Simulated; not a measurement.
YbP: single-point calculation

YbP (2 atoms in the cell), computed with DFT, PBE, PAW with the program's default frozen-core files, scalar-relativistic, spin-polarised.

The structure derives from an entry of the Crystallography Open Database. It belongs to a series of runs on one base structure; here: collinear moments, PAW files. Figures and captions count atoms from 1; the log counts them from 0 in places.

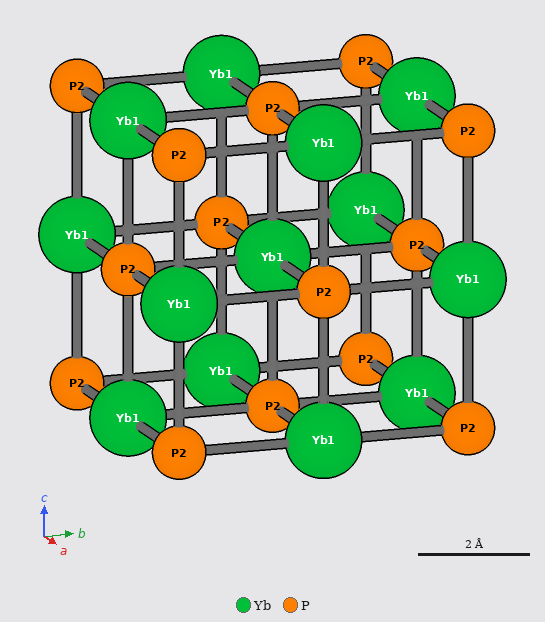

*The input geometry (ball-and-stick view of the cell 4 times as large as that of the calculation, set on its symmetry axes, seen slightly off an axis; atoms are numbered from 1 in the order of the input).*

The input
```yaml
crystal:
  lattice:
    - [0.0, 2.77575, 2.77575]
    - [2.77575, 0.0, 2.77575]
    - [2.77575, 2.77575, 0.0]
  atoms:
    - { symbol: Yb, position: [0.5, 0.5, 0.5], spin: 1.0 }
    - { symbol: P, position: [0.0, 0.0, 0.0] }
magnetization:
  spin_polarized: true
kpoints:
  mp_grid: { grid: [9, 9, 9] }
scf:
  occupations: { method: fermi_dirac, width: 0.05 }
hamiltonian:
  xc: pbe
  pseudopotentials: { kind: paw }
output:
  forces: true
  stress: true
  eigenvalues: true
```

Run on 2 threads of Arm Neoverse V2, 24 GiB of memory available, shared host.

Command:
```bash
dft run input.yaml --threads 2 --pin off --max-ram 3072MiB --backend cpu --events-out ev --progress --plain --runs-dir out
```

Log
```
Warning: where an SCF of this run starts from atoms to list the orders of its open shells, Yb (site 0, from 0) starts with 0.44 μB on its 4f shell and 0.44 μB on its 5d shell, in the place of the 1.00 μB that the deck gives it: its open shells can hold no more by Hund's first rule. To start from spheres of the given moment, type scf.initial_density.shell_occupations: []
Engine: dft, aarch64-unknown-linux-gnu
Pseudopotentials: kind: paw
Pseudopotential: Yb, paw, valence charge 24, recommended cutoff 420 eV (normal), Yb.paw
Pseudopotential: P, paw, valence charge 5, recommended cutoff 420 eV (normal), P.paw
Functional definition: PBE
  parameter kappa = 0.804
  parameter beta = 0.06672455060314922
  exchange = pbe_x(kappa = kappa, mu = beta*pi^2/3)
  correlation = pbe_c(beta = beta)
Crystal: 2 atoms, lattice volume = 42.773 Å³
Basis set: ecut = 420 eV, 869 PW (Γ), exchange–correlation on 54×54×54 points (8 copies of the dense FFT grid, shifted against one another)
Bands: 19, of which v1, the nominal top of the filled ones, is band 15 counted from 1 (14 counted from 0)
Symmetry: 48 space group operations
Space group: Fm-3m (ITA 225), of the structure as read, at distance tolerance 3.5e-5 Å
Magnetic group: BNS 225.116 (UNI 1618), of the structure as read, at distance tolerance 3.5e-5 Å
k-points: 35 of 729
Non-local potential: Yb, projectors of the file, l = 0: 3, l = 1: 2, l = 2: 2, l = 3: 3
Non-local potential: P, projectors of the file, l = 0: 2, l = 1: 2, l = 2: 2
PAW form: soft (Blöchl's): semilocal exchange-correlation on the pseudo side does not see the compensation charge
PAW one-centre angular grid: Yb, 590 points (default); XC on 64 Gauss nodes
PAW one-centre angular grid: P, 110 points (default); XC on 64 Gauss nodes
Initial density: superposition of atomic densities (chi_scale 0.1, normalization cell)
Starting moments: Σ|m| = 1 μB on 1 of 2 sites
Initial wavefunctions: pseudopotential atomic-orbital guess
Functional: x = pbe(κ = 0.804, μ = 0.2195149727645171), c = pbe(β = 0.06672455060314922)
SCF iter   1: F=—  HF=-14553.210121 eV  |F-HF|=—  |Δ(HF+E_count)|=         —  Δρ=4.12e-2 (↑4.12e-2 ↓1.73e-2)  dr2=1.54e0  dr2_m=1.17e-1  M=0.321 μB ∫|m|=0.321 μB  β_m=0.30  ethr=3.10e-3  ⟨swp⟩=5.6  Hψ=6749  notcnv=0
Mixer restart at iter 1: flushing history
preconditioner: auto → Kerker (q_TF=auto, 2.557 Å⁻¹)  [metal: Δε(μ)=0.036 eV  Ē_g=11.172 eV  σ=0.050 eV  W_gap=0.18  n_scr=14 (ndim 8)  ℏωp=29.5 eV  f_vac=0.000  D(μ)=3.31/eV (n_scr^D=26)]
spin=Collinear: Kerker preconditioning applied to the charge; magnetization (m = ρ↑ − ρ↓) channel mixes plain (no charge-response kernel on spin).
SCF iter   2: F=—  HF=-14553.183894 eV  |F-HF|=—  |Δ(HF+E_count)|=   2.62e-2  Δρ=2.40e-2 (↑2.40e-2 ↓1.32e-2)  dr2=5.65e-1  dr2_m=6.75e-2  M=0.294 μB ∫|m|=0.294 μB  β_m=0.42  ethr=3.10e-3  ⟨swp⟩=3.1  Hψ=2956  notcnv=0  defer=2
SCF iter   3: F=—  HF=-14553.119270 eV  |F-HF|=—  |Δ(HF+E_count)|=   6.46e-2  Δρ=1.73e-2 (↑1.73e-2 ↓8.78e-3)  dr2=3.52e-1  dr2_m=1.32e-2  M=0.274 μB ∫|m|=0.274 μB  β_m=0.42  ethr=1.95e-3  ⟨swp⟩=2.5  Hψ=2718  notcnv=0  defer=2
SCF iter   4: F=—  HF=-14553.084372 eV  |F-HF|=—  |Δ(HF+E_count)|=   3.49e-2  Δρ=2.84e-3 (↑2.64e-3 ↓2.84e-3)  dr2=1.19e-2  dr2_m=9.25e-5  M=0.222 μB ∫|m|=0.222 μB  β_m=0.69  ethr=1.21e-3  ⟨swp⟩=3.3  Hψ=2789  notcnv=0
SCF iter   5: F=—  HF=-14553.086471 eV  |F-HF|=—  |Δ(HF+E_count)|=   2.10e-3  Δρ=2.68e-3 (↑1.07e-3 ↓2.68e-3)  dr2=3.32e-3  dr2_m=3.02e-4  M=0.191 μB ∫|m|=0.191 μB  β_m=0.85  ethr=4.12e-5  ⟨swp⟩=2.5  Hψ=3347  notcnv=0  defer=2
SCF iter   6: F=—  HF=-14553.089478 eV  |F-HF|=—  |Δ(HF+E_count)|=   3.01e-3  Δρ=2.83e-3 (↑1.46e-3 ↓2.83e-3)  dr2=1.13e-3  dr2_m=1.76e-3  M=0.161 μB ∫|m|=0.161 μB  β_m=0.92  ethr=1.14e-5  ⟨swp⟩=2.4  Hψ=2397  notcnv=0  defer=2
SCF iter   7: F=—  HF=-14553.090331 eV  |F-HF|=—  |Δ(HF+E_count)|=   8.53e-4  Δρ=2.06e-3 (↑2.06e-3 ↓1.86e-3)  dr2=1.59e-4  dr2_m=1.47e-3  M=0.125 μB ∫|m|=0.125 μB  β_m=0.96  ethr=3.90e-6  ⟨swp⟩=2.0  Hψ=2343  notcnv=0  defer=2
SCF iter   8: F=—  HF=-14553.090168 eV  |F-HF|=—  |Δ(HF+E_count)|=   1.63e-4  Δρ=1.06e-3 (↑1.06e-3 ↓8.45e-4)  dr2=8.37e-5  dr2_m=3.43e-4  M=0.089 μB ∫|m|=0.089 μB  β_m=0.17  ethr=5.47e-7  ⟨swp⟩=2.8  Hψ=2910  notcnv=0
SCF iter   9: F=—  HF=-14553.089996 eV  |F-HF|=—  |Δ(HF+E_count)|=   1.72e-4  Δρ=1.07e-3 (↑1.07e-3 ↓4.27e-4)  dr2=1.72e-4  dr2_m=2.04e-4  M=0.068 μB ∫|m|=0.068 μB  β_m=0.99  ethr=2.89e-7  ⟨swp⟩=2.1  Hψ=2580  notcnv=0
SCF iter  10: F=—  HF=-14553.090033 eV  |F-HF|=—  |Δ(HF+E_count)|=   3.68e-5  Δρ=2.75e-4 (↑2.75e-4 ↓2.02e-4)  dr2=9.69e-5  dr2_m=1.27e-6  M=0.016 μB ∫|m|=0.016 μB  β_m=1.00  ethr=2.89e-7  ⟨swp⟩=2.0  Hψ=2352  notcnv=0
SCF iter  11: F=—  HF=-14553.090131 eV  |F-HF|=—  |Δ(HF+E_count)|=   9.87e-5  Δρ=1.10e-4 (↑1.10e-4 ↓3.33e-5)  dr2=8.62e-6  dr2_m=8.67e-7  M=0.018 μB ∫|m|=0.018 μB  β_m=1.00  ethr=2.89e-7  ⟨swp⟩=2.1  Hψ=2403  notcnv=0  defer=1
SCF iter  12: F=—  HF=-14553.090138 eV  |F-HF|=—  |Δ(HF+E_count)|=   7.04e-6  Δρ=1.04e-4 (↑1.04e-4 ↓8.17e-5)  dr2=5.15e-7  dr2_m=3.33e-6  M=0.015 μB ∫|m|=0.015 μB  β_m=1.00  ethr=2.97e-8  ⟨swp⟩=2.1  Hψ=2557  notcnv=0  defer=1
SCF iter  13: F=—  HF=-14553.090139 eV  |F-HF|=—  |Δ(HF+E_count)|=   9.66e-8  Δρ=1.65e-5 (↑9.24e-6 ↓1.65e-5)  dr2=2.45e-7  dr2_m=6.05e-9  M=0.001 μB ∫|m|=0.001 μB  β_m=1.00  ethr=1.78e-9  ⟨swp⟩=3.2  Hψ=3242  notcnv=0  defer=1
SCF iter  14: F=—  HF=-14553.090139 eV  |F-HF|=—  |Δ(HF+E_count)|=   3.80e-7  Δρ=7.93e-6 (↑7.93e-6 ↓6.00e-6)  dr2=5.67e-9  dr2_m=1.81e-8  M=0.002 μB ∫|m|=0.002 μB  β_m=1.00  ethr=8.45e-10  ⟨swp⟩=2.5  Hψ=2456  notcnv=0  defer=1
SCF iter  15: F=—  HF=-14553.090139 eV  |F-HF|=—  |Δ(HF+E_count)|=   3.76e-9  Δρ=5.21e-6 (↑2.50e-6 ↓5.21e-6)  dr2=3.37e-9  dr2_m=5.73e-9  M=0.001 μB ∫|m|=0.001 μB  β_m=0.99  ethr=1.95e-11  ⟨swp⟩=2.6  Hψ=2761  notcnv=0  defer=1
SCF iter  16: F=-14553.090139 eV  HF=-14553.090139 eV  |F-HF|=3.36e-8  |Δ(HF+E_count)|=   6.51e-9  Δρ=4.16e-6 (↑4.16e-6 ↓3.99e-6)  dr2=2.67e-8  dr2_m=4.37e-12  M=0.000 μB ∫|m|=0.000 μB  ethr=1.16e-11  ⟨swp⟩=3.0  Hψ=5760  notcnv=0
SCF 1 converged in 16 iterations: F = -14553.090139 eV  dr2 = 2.67e-8
  greatest PAW one-centre occupation: 0.997 electrons in one spin orbital (limit 2), on the Yb atom at site 0 (counted from 0), in its partial waves of l = 0
```

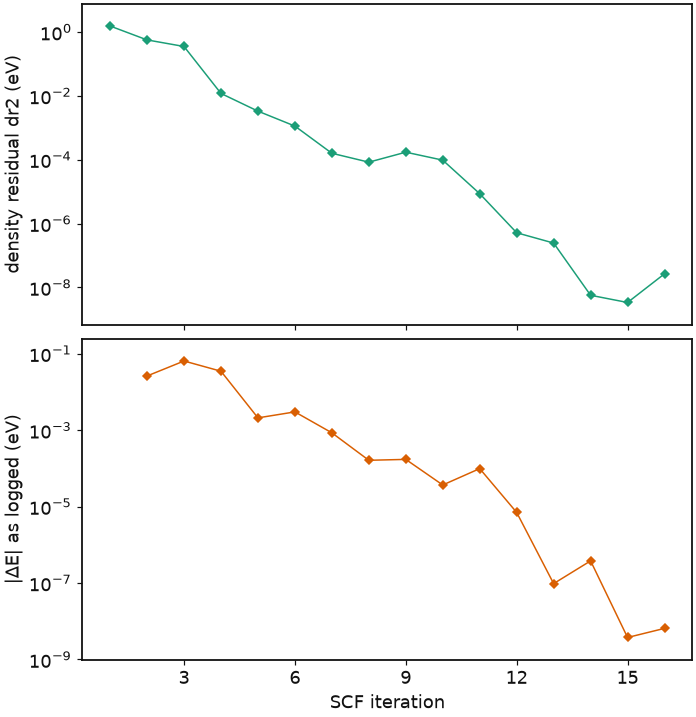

*Convergence of the self-consistent field: density residual dr2 and size of the energy change against the SCF iteration.*

The residual falls unevenly and jumps up by a factor of two or more 2 times on the way down.

```
the search or the solves at the SCF's close seem to have found levels that the self-consistency loop had missed (the run counts 1). By its estimate they hold under 1e-12 electrons; where the run keeps them, the occupations were computed again with them
WARN: the starting moments were not kept: the SCF closed with an absolute magnetisation of 9.6e-5 μB, where they sum to 1 μB in size (1 site). That is at most 0.1 of that sum. Measured as dr2_m measures the in/out step, that magnetisation stands 1.5e-8 eV from none, at or under the dr2_threshold of 1.0e-7 eV: it is no larger than a step whose dr2_m would equal this threshold. The system may hold no moment; this SCF shows only that its start led to no more than that. To try another start: raise the starting moments (crystal.atoms[].spin, magnetization.per_species, magnetization.initial_magnetization, or on a non-collinear deck that types none of these the spinor_matrix: blocks that start its atoms; where the total moment is fixed, keep their sum and leave initial_magnetization as it is; typed ones take the place of any that the run laid by itself, positive ones on a crystal's lanthanoids without a Hubbard term where scf.initial_density.shell_occupations: [] is typed) or, if the notice of its spin-set hold's release reads "site moments contracting" or "site moments show no strong build", lengthen the hold (scf.mixing.spin_hold: { on: { confirm: 4 } }). Each may lead to a state that holds a moment. A second SCF, from the converged charge density, with the starting moments and any scf.initial_density.shell_occupations laid on it anew, would have followed, and was not run: the deck does not ask for one (magnetization.retry_lost_moments is false, the default). To let it run, set magnetization.retry_lost_moments: true and run the deck again, where that key's refused combinations let it; where memory then withholds it, that run's warning says so.
SCF converged after 16 iterations
Magnetization: 0.0001 μB (14.5000 up, 14.5000 down)
Absolute magnetization: 0.0001 μB (∫|ρ↑−ρ↓|, with the PAW one-centre terms)
Spin contamination: 0.0000 ħ² per cell (⟨S²⟩ above its minimum at these occupations)
Per-site moments (μB) at R_I (Å): [(8.17287761280157e-5, 1.1449968750000001), (8.782656171685926e-6, 1.1449968750000001)]
Free energy (F): -14553.090139 eV
Harris-Foulkes:  -14553.090139 eV  (|F-HF|=3.36e-8)
Internal energy: -14553.057157 eV  (E = F + TS)
E sigma→0 (E₀):  -14553.073648 eV
Entropy (-TS):   -0.032982 eV (-16.491 meV/atom)
Fermi energy:    11.394991 eV
--- Per-component energies (eV) ---
  E_band       = 57.177792
  E_kinetic    = 436.091076
  E_local      = -6193.648251  (includes V_loc(G=0)·N_el)
  E_nonlocal   = 559.972518
  E_hartree    = 2697.774312
  E_xc         = -230.721152
  E_vxc        = -271.905802  (∫ρ·V_xc dr)
  E_paw        = -7909.684310  (= ΣΔE_a)
  E_vpaw       = 131.103056  (= ΣTr[D̂ρ^β])
  E_aug_tail   = 0.000006  (compensation charges beyond the density's cutoff)
  E_ewald      = -3912.841356
  E_smearing   = -0.032982  (= −TS)
  E_closure    = 0.000000  (closes the sum)
  Σ components = -14553.090139   (vs F -14553.090139, Δ=0.00e0)
--- Forces (eV/Å), atoms counted from 1 ---
  atom   1  Yb     0.00000000    -0.00000000    -0.00000000
  atom   2  P     -0.00000000     0.00000000    -0.00000000
  max |Σ_I F_I| component: 1.40e-28 eV/Å
--- Stress (GPa, compression-positive) ---
        2.430450       0.000000      -0.000000
        0.000000       2.430450      -0.000000
       -0.000000      -0.000000       2.430450
  P = ⅓ Tr σ = 2.4305 GPa (24.305 kbar)
--- Band table (eV; the first three rows and the last of 70) ---
  k-point 0 ↑: bands = ["-39.5156", "-11.6349", "-11.6349", "-11.6349", "1.0766", "10.6111", "10.6111", "10.6111", "11.0166", "11.0629", "11.0629", "11.0629", "12.8703", "12.8703", "12.8703", "14.2415", "14.2415", "14.2415", "15.1678"]
  k-point 1 ↑: bands = ["-39.5147", "-11.6651", "-11.6378", "-11.6378", "1.2488", "10.4436", "10.5896", "10.5896", "11.0186", "11.0516", "11.0516", "11.0633", "11.9853", "12.3079", "12.3079", "14.5477", "14.5477", "14.5687", "15.9353"]
  k-point 2 ↑: bands = ["-39.5125", "-11.7404", "-11.6451", "-11.6451", "1.7251", "9.5840", "10.5018", "10.5018", "11.0180", "11.0264", "11.0264", "11.0641", "11.2334", "11.5584", "11.5584", "14.8581", "15.2379", "15.2379", "17.5021"]
  k-point 34 ↓: bands = ["-39.5057", "-11.7952", "-11.7644", "-11.7158", "2.7333", "9.0563", "9.7093", "9.8194", "10.9716", "10.9811", "10.9986", "11.0121", "11.0134", "11.0976", "11.1748", "15.2773", "16.0482", "16.8068", "18.7686"]
```

Summary

```tsv
quantity	value
outcome	converged
space group (tolerance 0.01 Å)	Fm-3m (225)
electrons treated	29
free energy	−14553.0901 eV
Fermi energy	11.395 eV
net moment of the cell	0.00 μB
integrated absolute moment	0.00 μB
pressure	2.43 GPa
largest force (length of the vector)	under 0.001 eV/Å
wall time	4.2 s (CPU time 7.8 s)
peak memory	0.38 GiB
```

The program warns: some starting moments were not kept.
